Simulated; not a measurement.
# Li3MnP2: a trial structure relaxed

Aim: relax Li3MnP2 from this start, structure listed in a database for this formula (P4_2/nmc, No. 137), and see where it ends.

Method: DFT PBE, scalar-relativistic, plane waves, PAW.

**1. The system as given**

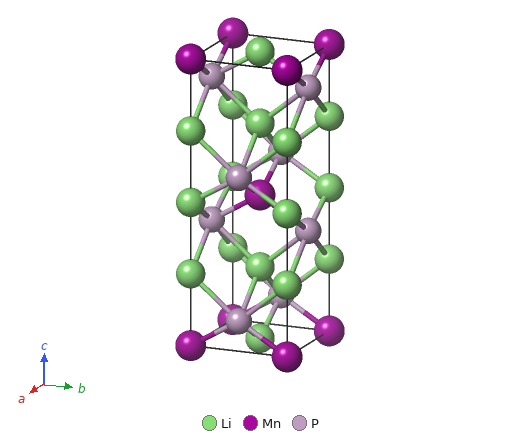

The starting structure, seen slightly off an axis (lithium green, manganese purple, phosphorus pink). Atoms on the faces are drawn again on the opposite ones.

Structure file:

```
CELL_PARAMETERS angstrom
3.96269 0.00000 0.00000
0.00000 3.96269 0.00000
0.00000 0.00000 11.20365
ATOMIC_POSITIONS crystal
Li 0.50000 0.50000 0.75073
Li 0.00000 0.00000 0.50000
Li 0.00000 0.00000 0.74927
Li 0.00000 0.00000 0.25073
Li 0.50000 0.50000 0.00000
Li 0.50000 0.50000 0.24927
Mn 0.00000 0.00000 0.00000
Mn 0.50000 0.50000 0.50000
P 0.00000 0.50000 0.10527
P 0.00000 0.50000 0.60527
P 0.50000 0.00000 0.89473
P 0.50000 0.00000 0.39473
```

This is candidate A: structure listed in a database for this formula (P4_2/nmc, No. 137).

**2. Probe: one point at the start (candidate A)**

input.yaml reads:

```yaml
crystal:
  lattice:
    - [3.962685, 0.0, 0.0]
    - [0.0, 3.962685, 0.0]
    - [0.0, 0.0, 11.203649]
  atoms:
    - { symbol: Li, position: [0.5, 0.5, 0.75073] }
    - { symbol: Li, position: [0.0, 0.0, 0.5] }
    - { symbol: Li, position: [0.0, 0.0, 0.74927] }
    - { symbol: Li, position: [0.0, 0.0, 0.25073] }
    - { symbol: Li, position: [0.5, 0.5, 0.0] }
    - { symbol: Li, position: [0.5, 0.5, 0.24927] }
    - { symbol: Mn, position: [0.0, 0.0, 0.0], spin: 4.0 }
    - { symbol: Mn, position: [0.5, 0.5, 0.5], spin: 4.0 }
    - { symbol: P, position: [0.0, 0.5, 0.105271] }
    - { symbol: P, position: [0.0, 0.5, 0.605271] }
    - { symbol: P, position: [0.5, 0.0, 0.894729] }
    - { symbol: P, position: [0.5, 0.0, 0.394729] }
basis:
  ecutwfc: 420
kpoints:
  mp_grid: { grid: [4, 4, 2] }
hamiltonian:
  xc: pbe
scf:
  occupations: { method: gaussian, width: 0.1 }
  lower_state_search: "off"
output:
  forces: true
  stress: true
  eigenvalues: true
  populations: true
magnetization:
  spin_polarized: true
```

On the command line:

```sh
dft run input.yaml --threads 1 --pin off --max-ram 2560MiB --backend cpu --events-out ev --progress --plain --runs-dir out
```

Log:

```text
[... 45 lines left out ...]
SCF 1 converged in 12 iterations: F = -12054.508402 eV  dr2 = 2.50e-8
SCF converged after 12 iterations
Magnetization: 7.3504 μB (37.6752 up, 30.3248 down)
Absolute magnetization: 7.7567 μB (∫|ρ↑−ρ↓|, with the PAW one-centre terms)
Spin contamination: 0.2782 ħ² per cell (⟨S²⟩ above its minimum at these occupations)
Per-site moments (μB) at R_I (Å): [(0.03365324933863695, 1.053975922273683), (0.004970432664176137, 0.9511455794720851), (0.03365324933863764, 1.0539759222736833), (0.03365324933863727, 1.053975922273683), (0.004970432664176339, 0.9511455794720851), (0.033653249338636795, 1.053975922273683), (3.0278761401524794, 0.9511455794720851), (3.027876140152478, 0.9511455794720851), (-0.0032683849134171536, 0.9511455794720851), (-0.0032683849134171033, 0.9511455794720851), (-0.0032683849134168357, 0.9511455794720851), (-0.0032683849134168682, 0.9511455794720851)]
Free energy (F): -12054.508402 eV
Harris-Foulkes:  -12054.508402 eV  (|F-HF|=6.66e-9)
Internal energy: -12054.486247 eV  (E = F + TS)
E sigma→0 (E₀):  -12054.497325 eV
Entropy (-TS):   -0.022155 eV (-1.846 meV/atom)
Fermi energy:    6.673755 eV
--- Per-component energies (eV) ---
  E_band       = -1165.287073
  E_kinetic    = 1030.875867
  E_local      = -7038.563179  (includes V_loc(G=0)·N_el)
  E_nonlocal   = 428.103225
  E_hartree    = 2872.924988
  E_xc         = -542.407076
  E_vxc        = -623.130846  (∫ρ·V_xc dr)
  E_paw        = -5007.600692  (= ΣΔE_a)
  E_vpaw       = -708.423511  (= ΣTr[D̂ρ^β])
  E_aug_tail   = 0.000037  (compensation charges beyond the density's cutoff)
  E_ewald      = -3797.819418
  E_smearing   = -0.022155  (= −TS)
  E_closure    = -0.000000  (closes the sum)
  Σ components = -12054.508402   (vs F -12054.508402, Δ=0.00e0)
--- Forces (eV/Å), atoms counted from 1 ---
  atom   1  Li     0.00000000     0.00000000     0.12900579
  atom   2  Li     0.00000000     0.00000000     0.00000000
  atom   3  Li    -0.00000000     0.00000000    -0.12900579
  atom   4  Li     0.00000000     0.00000000     0.12900579
  atom   5  Li    -0.00000000     0.00000000    -0.00000000
  atom   6  Li    -0.00000000     0.00000000    -0.12900579
  atom   7  Mn    -0.00000000     0.00000000     0.00000000
  atom   8  Mn     0.00000000     0.00000000    -0.00000000
  atom   9  P      0.00000000     0.00000000     1.05352538
  atom  10  P     -0.00000000     0.00000000     1.05352538
  atom  11  P      0.00000000     0.00000000    -1.05352538
  atom  12  P     -0.00000000     0.00000000    -1.05352538
  max |Σ_I F_I| component: 2.22e-16 eV/Å
--- Stress (GPa, compression-positive) ---
        6.267834       0.000000       0.000000
        0.000000       6.267834      -0.000000
        0.000000      -0.000000       5.622486
  P = ⅓ Tr σ = 6.0527 GPa (60.527 kbar)
--- Band table (eV; the first three rows and the last of 24) ---
  k-point 0 ↑: bands = ["-74.5782", "-74.5782", "-43.3770", "-43.3770", "-43.3067", "-43.3067", "-43.3067", "-43.3067", "-39.3319", "-39.3317", "-39.2984", "-39.2983", "-38.3715", "-38.3714", "-4.6705", "-4.4647", "-3.5506", "-3.2302", "2.0901", "2.2542", "2.6868", "2.6868", "2.7466", "2.8328", "2.8328", "2.8825", "3.9853", "3.9869", "4.2113", "4.2113", "4.6729", "4.6729", "4.7614", "5.2633", "7.0066", "7.1231", "7.1231", "8.0518", "8.0518", "8.0801", "8.8045", "9.9381", "10.2922", "10.3586", "10.7987", "10.7987", "10.8626", "11.1128", "11.2962", "11.3339"]
  k-point 1 ↑: bands = ["-74.5782", "-74.5782", "-43.3770", "-43.3770", "-43.3067", "-43.3067", "-43.3067", "-43.3067", "-39.3318", "-39.3318", "-39.2984", "-39.2984", "-38.3714", "-38.3714", "-4.5803", "-4.5803", "-3.3786", "-3.3786", "2.1632", "2.1632", "2.6927", "2.6927", "2.8214", "2.8214", "2.8237", "2.8237", "3.9861", "3.9861", "4.2624", "4.2624", "4.6044", "4.6044", "5.0051", "5.0051", "7.3664", "7.3664", "7.4514", "7.4514", "7.7392", "7.7392", "9.1641", "9.1641", "10.7407", "10.7407", "11.0050", "11.0050", "11.3832", "11.3832", "11.4198", "11.4198"]
  k-point 2 ↑: bands = ["-74.5782", "-74.5782", "-43.3770", "-43.3770", "-43.3077", "-43.3077", "-43.3066", "-43.3066", "-39.3268", "-39.3267", "-39.3032", "-39.3031", "-38.3711", "-38.3710", "-4.3612", "-4.1814", "-3.4763", "-3.2561", "2.0401", "2.1935", "2.4618", "2.5724", "2.7691", "2.7809", "2.8550", "2.8713", "3.3845", "3.4447", "3.5990", "3.7701", "4.7174", "4.7306", "5.2079", "5.5877", "6.2966", "6.5964", "6.9640", "7.1582", "7.1587", "7.7150", "9.8963", "10.5482", "10.9896", "11.1528", "11.4463", "11.4931", "11.6877", "11.8218", "11.9897", "12.1801"]
  k-point 11 ↓: bands = ["-71.1144", "-71.1144", "-39.9445", "-39.9445", "-39.9445", "-39.9445", "-39.9273", "-39.9273", "-39.2897", "-39.2897", "-39.2894", "-39.2894", "-38.3728", "-38.3728", "-3.1820", "-3.1820", "-3.1820", "-3.1820", "2.1863", "2.1863", "2.8447", "2.8447", "3.6801", "3.6801", "3.9528", "3.9528", "3.9528", "3.9528", "4.3648", "4.3648", "6.4213", "6.4213", "6.4213", "6.4213", "6.9941", "6.9941", "7.1659", "7.1659", "8.0392", "8.0392", "10.3575", "10.3575", "10.3575", "10.3575", "12.4152", "12.4152", "13.1931", "13.1931", "15.3253", "15.3253"]
--- Löwdin populations: 12 sites ---
  site symbol       q [e]    m [muB]
     0     Li      2.3923     0.0275
     1     Li      2.3900     0.0101
     2     Li      2.3923     0.0275
     3     Li      2.3923     0.0275
     4     Li      2.3900     0.0101
     5     Li      2.3923     0.0275
     6     Mn     14.2798     3.3832
     7     Mn     14.2798     3.3832
     8      P      6.0494     0.0572
     9      P      6.0494     0.0572
    10      P      6.0494     0.0572
    11      P      6.0494     0.0572
  spilling = 0.013148 (of n_electrons = 68.000000)
```

Run time: 22 s. Hardware: 1 thread of Arm Neoverse V2, shared host; peak memory 0.53 GiB.

By site:

| atom | moment in the atom's sphere (μB) | Löwdin electrons |
| --- | --- | --- |
| Li1 | 0.03 | 2.39 |
| Li2 | 0.00 | 2.39 |
| Li3 | 0.03 | 2.39 |
| Li4 | 0.03 | 2.39 |
| Li5 | 0.00 | 2.39 |
| Li6 | 0.03 | 2.39 |
| Mn7 | 3.03 | 14.28 |
| Mn8 | 3.03 | 14.28 |
| P9 | 0.00 | 6.05 |
| P10 | 0.00 | 6.05 |
| P11 | 0.00 | 6.05 |
| P12 | 0.00 | 6.05 |

The Löwdin counts miss 0.89 of the 68 electrons, which the atomic orbitals do not span, so they are no charges.

The probe gives pressure 6.1 GPa, largest force 1.05 eV/Å, gap on this mesh none (metal). With stress or forces this large, a rough relaxation on a coarse mesh goes ahead of the careful one.

(Part 1 of 3 ends here.)
